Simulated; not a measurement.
## PtCS2: geometry relaxation (part 1 of 4)

PtCS2 (slab, 4 atoms in the cell), computed with DFT PBE+D3(BJ), scalar-relativistic, plane waves, PAW, PAW set soft_1, spin-polarised.

The structure derives from an entry of the Crystallography Open Database. The input holds or restrains some coordinates. Forces given for the steps count only the free coordinates.

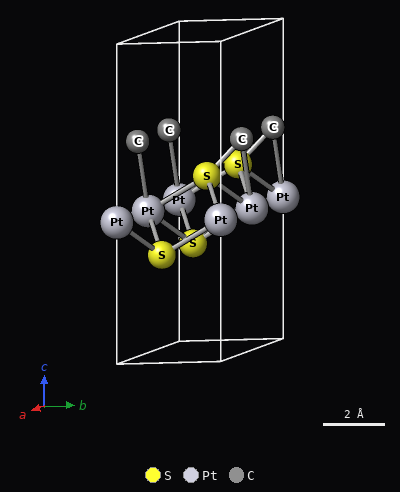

The starting structure (ball-and-stick view of the 2 × 1 repeat of the cell, with the vacuum cut short, seen slightly off an axis). An atom can appear more than once, as a periodic image.

**Input file**
```yaml
crystal:
  lattice:
    - [3.5415277692, 0.0, 0.0]
    - [-1.7707638846, 3.0670530163, 0.0]
    - [0.0, 0.0, 17.9835301295]
  atoms:
    - { symbol: S, position: [0.6666666667, 0.3333333333, 0.2224257402] }
    - { symbol: Pt, position: [0.0, 0.0, 0.2914758686] }
    - { symbol: S, position: [0.3333333333, 0.6666666667, 0.360525997] }
    - { symbol: C, position: [0.3333333333, 1.0, 0.4279558052], spin: 2.0 }
basis:
  ecutwfc: 420
kpoints:
  mp_grid: { grid: [9, 9, 1] }
hamiltonian:
  xc: pbe
  pseudopotentials: { kind: paw, paw: { folder: soft_1 } }
  dispersion: d3bj
scf:
  occupations: { method: gaussian, width: 0.05 }
output:
  forces: true
  eigenvalues: true
  populations: true
  write_density: true
  write_potential: true
  elf: true
  volumetric_format: npy
magnetization:
  spin_polarized: true
relax:
  adjacent_minimum: "off"
  f_tol: 0.025
  max_steps: 16
  constraints: [{ sites: [0, 1, 2] }, { sites: [3], fix: xy }]
efield:
  axis: 3
  dipole_correction: true
  ramp_width: 0.04
```

Launched with:
```bash
dft run input.yaml --threads 1 --pin off --max-ram 3072MiB --backend cpu --events-out ev --progress --plain --runs-dir out
```

**Output**
```
Engine: dft, aarch64-unknown-linux-gnu
Pseudopotentials: kind: paw
Pseudopotential: S, paw, valence charge 6, recommended cutoff 420 eV (normal), [file]
Pseudopotential: Pt, paw, valence charge 18, recommended cutoff 420 eV (normal), [file]
Pseudopotential: C, paw, valence charge 4, recommended cutoff 420 eV (normal), [file]
Functional definition: PBE
  parameter kappa = 0.804
  parameter beta = 0.06672455060314922
  exchange = pbe_x(kappa = kappa, mu = beta*pi^2/3)
  correlation = pbe_c(beta = beta)
Crystal: 4 atoms, lattice volume = 195.338 Å³
Basis set: ecut = 420 eV, 3775 PW (Γ), exchange–correlation on 48×48×250 points (8 copies of the dense FFT grid, shifted against one another)
Bands: 22, of which v1, the nominal top of the filled ones, is band 17 counted from 1 (16 counted from 0)
Symmetry: 1 space group operations
k-points: 41 of 81 (time reversal used)
Non-local potential: S, projectors of the file, l = 0: 2, l = 1: 2, l = 2: 1
Non-local potential: Pt, projectors of the file, l = 0: 3, l = 1: 2, l = 2: 2, l = 3: 1
Non-local potential: C, projectors of the file, l = 0: 2, l = 1: 2, l = 2: 1
PAW form: soft (Blöchl's): semilocal exchange-correlation on the pseudo side does not see the compensation charge
PAW one-centre angular grid: S, 110 points (default); XC on 64 Gauss nodes
PAW one-centre angular grid: Pt, 590 points (default); XC on 64 Gauss nodes
PAW one-centre angular grid: C, 110 points (default); XC on 64 Gauss nodes
Initial density: superposition of atomic densities (neutral atoms: chi_scale 0, normalization atom)
Starting moments: Σ|m| = 2 μB on 1 of 4 sites
Initial wavefunctions: pseudopotential atomic-orbital guess
Functional: x = pbe(κ = 0.804, μ = 0.2195149727645171), c = pbe(β = 0.06672455060314922)
SCF iter   1: F=—  HF=-14575.999864 eV  |F-HF|=—  |Δ(HF+E_count)|=         —  Δρ=3.25e-2 (↑2.52e-2 ↓3.25e-2)  dr2=8.42e0  dr2_m=2.72e-1  M=1.006 μB ∫|m|=1.135 μB  β_m=0.60  ethr=3.10e-3  p=-0.000 e·Å  D=-3.40e-6 V/Å  ΔV_dip=0.00 eV  dr2_dipole=8.41e-2  V_vac-E_F(+/−)=4.63/4.63 eV  ⟨swp⟩=10.7  Hψ=12880  notcnv=0
Mixer restart at iter 1: flushing history
efield: sawtooth ramp at fractional position 0.8052 (placed from the atoms, in the widest stretch of the axis that holds none; the zero of the levels goes with the place), width 0.0400; the density the first Hamiltonian is built on has a dipole p = -0.000 e·Å; the dipole correction subtracts the counter field D = -3.40e-6 V/Å, which shifts the + side's vacuum level by +0.00 eV against the − side's; the planar-averaged density in the ramp window peaks in size at 4.6e-6 e/Å³
preconditioner: auto → LDOS  [metal: Δε(μ)=0.027 eV  Ē_g=9.154 eV  σ=0.050 eV  W_gap=0.30  n_scr=10 (ndim 8)  ℏωp=13.5 eV  f_vac=0.619  D(μ)=3.21/eV (n_scr^D=8)]
spin=Collinear: LDOS preconditioning applied to the charge; magnetization (m = ρ↑ − ρ↓) channel mixes plain (no charge-response kernel on spin).
SCF iter   2: F=—  HF=-14576.341146 eV  |F-HF|=—  |Δ(HF+E_count)|=   3.41e-1  Δρ=2.19e-2 (↑1.89e-2 ↓2.19e-2)  dr2=4.43e0  dr2_m=1.24e-1  M=0.746 μB ∫|m|=0.900 μB  β_m=0.57  ethr=3.10e-3  p=0.001 e·Å  D=1.22e-3 V/Å  ΔV_dip=-0.02 eV  dr2_dipole=6.90e-2  V_vac-E_F(+/−)=4.76/4.79 eV  ⟨swp⟩=3.1  Hψ=3582  notcnv=0  defer=54
density mixer auto → msr1: a metal under ldos (density of states about μ 1.01 of a free-electron gas's, 10 screened modes)
SCF iter   3: F=—  HF=-14576.355430 eV  |F-HF|=—  |Δ(HF+E_count)|=   1.43e-2  Δρ=7.33e-3 (↑7.33e-3 ↓5.09e-3)  dr2=3.09e-1  dr2_m=2.46e-2  M=0.163 μB ∫|m|=0.382 μB  β_m=0.74  ethr=3.10e-3  p=-0.018 e·Å  D=-1.70e-2 V/Å  ΔV_dip=0.30 eV  dr2_dipole=2.08e-2  V_vac-E_F(+/−)=5.38/5.08 eV  ⟨swp⟩=3.6  Hψ=3772  notcnv=0  defer=54
SCF iter   4: F=—  HF=-14576.402194 eV  |F-HF|=—  |Δ(HF+E_count)|=   4.68e-2  Δρ=2.63e-3 (↑1.91e-3 ↓2.63e-3)  dr2=4.77e-2  dr2_m=4.58e-3  M=0.049 μB ∫|m|=0.195 μB  β_m=0.73  ethr=9.10e-4  p=-0.046 e·Å  D=-4.26e-2 V/Å  ΔV_dip=0.77 eV  dr2_dipole=8.83e-3  V_vac-E_F(+/−)=5.99/5.22 eV  ⟨swp⟩=2.7  Hψ=3790  notcnv=0  defer=49
SCF iter   5: F=—  HF=-14576.405846 eV  |F-HF|=—  |Δ(HF+E_count)|=         —  Δρ=1.16e-3 (↑1.07e-3 ↓1.16e-3)  dr2=3.30e-3  dr2_m=1.72e-3  M=0.009 μB ∫|m|=0.100 μB  β_m=0.73  ethr=1.40e-4  p=-0.061 e·Å  D=-5.67e-2 V/Å  ΔV_dip=1.02 eV  dr2_dipole=5.52e-4  V_vac-E_F(+/−)=6.24/5.22 eV  ⟨swp⟩=2.8  Hψ=3083  notcnv=0  defer=49
SCF iter   6: F=—  HF=-14576.407524 eV  |F-HF|=—  |Δ(HF+E_count)|=   1.68e-3  Δρ=6.43e-4 (↑6.43e-4 ↓6.15e-4)  dr2=2.58e-4  dr2_m=6.31e-4  M=0.003 μB ∫|m|=0.064 μB  β_m=0.86  ethr=9.71e-6  p=-0.063 e·Å  D=-5.85e-2 V/Å  ΔV_dip=1.05 eV  dr2_dipole=5.22e-6  V_vac-E_F(+/−)=6.28/5.22 eV  ⟨swp⟩=2.0  Hψ=2887  notcnv=0  defer=49
SCF iter   7: F=—  HF=-14576.408258 eV  |F-HF|=—  |Δ(HF+E_count)|=   7.33e-4  Δρ=3.77e-4 (↑3.59e-4 ↓3.77e-4)  dr2=2.44e-4  dr2_m=2.26e-4  M=0.001 μB ∫|m|=0.037 μB  β_m=0.93  ethr=7.58e-7  p=-0.063 e·Å  D=-5.85e-2 V/Å  ΔV_dip=1.05 eV  dr2_dipole=3.04e-5  V_vac-E_F(+/−)=6.28/5.23 eV  ⟨swp⟩=3.9  Hψ=4191  notcnv=0  defer=49
SCF iter   8: F=—  HF=-14576.408488 eV  |F-HF|=—  |Δ(HF+E_count)|=   2.30e-4  Δρ=1.20e-4 (↑1.20e-4 ↓1.10e-4)  dr2=1.15e-4  dr2_m=1.46e-5  M=-0.001 μB ∫|m|=0.011 μB  β_m=0.86  ethr=7.17e-7  p=-0.063 e·Å  D=-5.88e-2 V/Å  ΔV_dip=1.06 eV  dr2_dipole=1.26e-5  V_vac-E_F(+/−)=6.28/5.22 eV  ⟨swp⟩=3.3  Hψ=3995  notcnv=0  defer=49
SCF iter   9: F=—  HF=-14576.408491 eV  |F-HF|=—  |Δ(HF+E_count)|=   3.36e-6  Δρ=5.25e-5 (↑5.25e-5 ↓4.01e-5)  dr2=1.16e-5  dr2_m=2.34e-6  M=-0.001 μB ∫|m|=0.004 μB  β_m=0.77  ethr=3.39e-7  p=-0.063 e·Å  D=-5.85e-2 V/Å  ΔV_dip=1.05 eV  dr2_dipole=5.32e-7  V_vac-E_F(+/−)=6.28/5.23 eV  ⟨swp⟩=2.1  Hψ=2781  notcnv=0  defer=49
SCF iter  10: F=—  HF=-14576.408491 eV  |F-HF|=—  |Δ(HF+E_count)|=   3.98e-7  Δρ=2.50e-5 (↑2.50e-5 ↓2.29e-5)  dr2=5.47e-7  dr2_m=9.43e-7  M=-0.001 μB ∫|m|=0.003 μB  β_m=0.85  ethr=3.41e-8  p=-0.063 e·Å  D=-5.87e-2 V/Å  ΔV_dip=1.05 eV  dr2_dipole=1.65e-8  V_vac-E_F(+/−)=6.28/5.22 eV  ⟨swp⟩=2.2  Hψ=2996  notcnv=0  defer=49
SCF iter  11: F=—  HF=-14576.408492 eV  |F-HF|=—  |Δ(HF+E_count)|=   1.25e-6  Δρ=1.31e-5 (↑1.14e-5 ↓1.31e-5)  dr2=2.44e-7  dr2_m=2.29e-7  M=-0.000 μB ∫|m|=0.002 μB  β_m=0.89  ethr=1.61e-9  p=-0.063 e·Å  D=-5.87e-2 V/Å  ΔV_dip=1.05 eV  dr2_dipole=1.89e-9  V_vac-E_F(+/−)=6.28/5.22 eV  ⟨swp⟩=3.2  Hψ=4079  notcnv=0  defer=49
SCF iter  12: F=—  HF=-14576.408492 eV  |F-HF|=—  |Δ(HF+E_count)|=   4.12e-7  Δρ=6.35e-6 (↑6.35e-6 ↓5.05e-6)  dr2=4.89e-8  dr2_m=5.07e-8  M=-0.000 μB ∫|m|=0.001 μB  β_m=0.94  ethr=7.17e-10  p=-0.063 e·Å  D=-5.86e-2 V/Å  ΔV_dip=1.05 eV  dr2_dipole=2.63e-11  V_vac-E_F(+/−)=6.28/5.22 eV  ⟨swp⟩=3.1  Hψ=4237  notcnv=0  defer=49
SCF iter  13: F=—  HF=-14576.408493 eV  |F-HF|=—  |Δ(HF+E_count)|=   1.00e-7  Δρ=2.58e-6 (↑2.24e-6 ↓2.58e-6)  dr2=1.74e-8  dr2_m=8.81e-9  M=-0.000 μB ∫|m|=0.001 μB  β_m=0.97  ethr=1.44e-10  p=-0.063 e·Å  D=-5.86e-2 V/Å  ΔV_dip=1.05 eV  dr2_dipole=2.23e-9  V_vac-E_F(+/−)=6.28/5.22 eV  ⟨swp⟩=15.9  Hψ=16232  notcnv=0
SCF iter  14: F=-14576.408493 eV  HF=-14576.408493 eV  |F-HF|=4.17e-8  |Δ(HF+E_count)|=   3.41e-8  Δρ=2.18e-6 (↑2.18e-6 ↓1.73e-6)  dr2=4.77e-8  dr2_m=2.92e-9  M=-0.000 μB ∫|m|=0.000 μB  ethr=5.12e-11  p=-0.063 e·Å  D=-5.86e-2 V/Å  ΔV_dip=1.05 eV  dr2_dipole=7.06e-9  V_vac-E_F(+/−)=6.28/5.22 eV  ⟨swp⟩=10.7  Hψ=13247  notcnv=0
WARN: the starting moments were not kept: the SCF closed with an absolute magnetisation of 3.2e-4 μB, where they sum to 2 μB in size (1 site). That is at most 0.1 of that sum. Measured as dr2_m measures the in/out step, that magnetisation stands 3.1e-8 eV from none, at or under the dr2_threshold of 1.6e-5 eV: it is no larger than a step whose dr2_m would equal this threshold. The system may hold no moment; this SCF shows only that its start led to no more than that. To try another start: raise the starting moments (crystal.atoms[].spin, magnetization.per_species, magnetization.initial_magnetization, or on a non-collinear deck that types none of these the spinor_matrix: blocks that start its atoms; where the total moment is fixed, keep their sum and leave initial_magnetization as it is; typed ones take the place of any that the run laid by itself, positive ones on a crystal's lanthanoids without a Hubbard term where scf.initial_density.shell_occupations: [] is typed) or, if the notice of its spin-set hold's release reads "site moments contracting" or "site moments show no strong build", lengthen the hold (scf.mixing.spin_hold: { on: { confirm: 4 } }). Each may lead to a state that holds a moment. A second SCF, from the converged charge density, with the starting moments and any scf.initial_density.shell_occupations laid on it anew, would have followed, and was not run: the deck does not ask for one (magnetization.retry_lost_moments is false, the default). To let it run, set magnetization.retry_lost_moments: true and run the deck again, where that key's refused combinations let it; where memory then withholds it, that run's warning says so.
SCF 1 converged in 14 iterations: F = -14576.408493 eV  dr2 = 4.77e-8
  greatest PAW one-centre occupation: 1.000 electrons in one spin orbital (limit 2), on the Pt atom at site 1 (counted from 0), in its partial waves of l = 0
relax step   1: F+E_penalty+E_count = -14576.40849258 eV  Δ(F+E_penalty+E_count) = +0.000e0 eV  max|allowed force component| = 1.155e0 eV/Å  Δτ_max = 0.0000 Å  (14 SCF iters, dr2 threshold 1.56e-5 eV, accepted)
Initial density: handed on by an earlier stage of this run
Starting moments: Σ|m| = 2 μB on 1 of 4 sites; this step starts from the density that it was given
Initial wavefunctions: those handed on with the density
iter 1 solved again at ethr=1.87e-5 eV; its pass at ethr=3.10e-3 eV (dr2=6.37e-3 eV) is discarded
```

A run of the PBE+D3(BJ) relaxation behind this (4 atoms in its input) took 3 min of wall time on one thread of Intel Xeon Platinum 8488C (Sapphire Rapids), with a peak memory of 0.66 GiB. The host was shared, so the time is rough. The program was a development build.
